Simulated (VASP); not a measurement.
# Ti: density of states

Titanium (Ti), cubic, space group Im3̄m (No. 229), a = 3.251 Å. Calculated in VASP with the r²SCAN functional (14 × 14 × 14 k-points). The cell was relaxed with r²SCAN. Zero is the Fermi level.

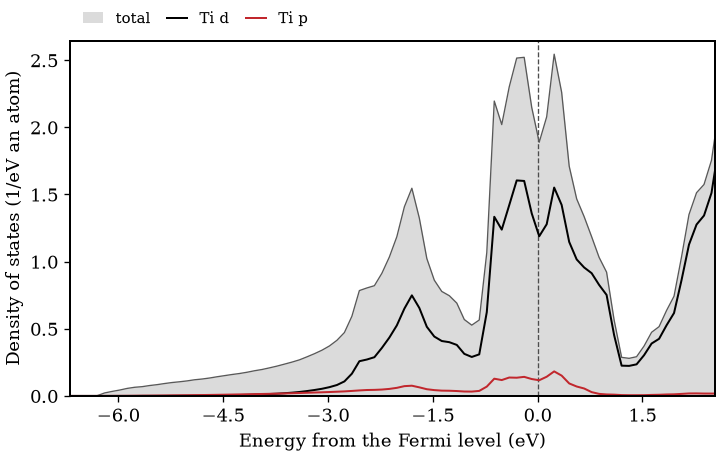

The density of states at the Fermi level is 1.9 per eV and atom; within 0.3 eV of it the states are mostly Ti d (about 65 %). Free of electron–phonon enhancement, the electronic heat capacity that goes with it has γ = 4.5 mJ/(mol K²). The filled states reach without a break from zero down to about −6.2 eV and hold 4 electrons an atom; taken together they are mainly Ti d (about 50 %). The run's other 8 electrons an atom lie deeper. The curves by orbital and the shares of the total count only what lies inside spheres round the atoms; the rest lies between them. Ti usually takes another structure.

Cost of the run (VASP, SCF and DOS, r2SCAN, Ti, 1 atom, k-mesh 14×14×14, cutoff 400 eV): 18 s of wall time on 2 MPI ranks of Intel Xeon 6975P-C (Granite Rapids), shared host.
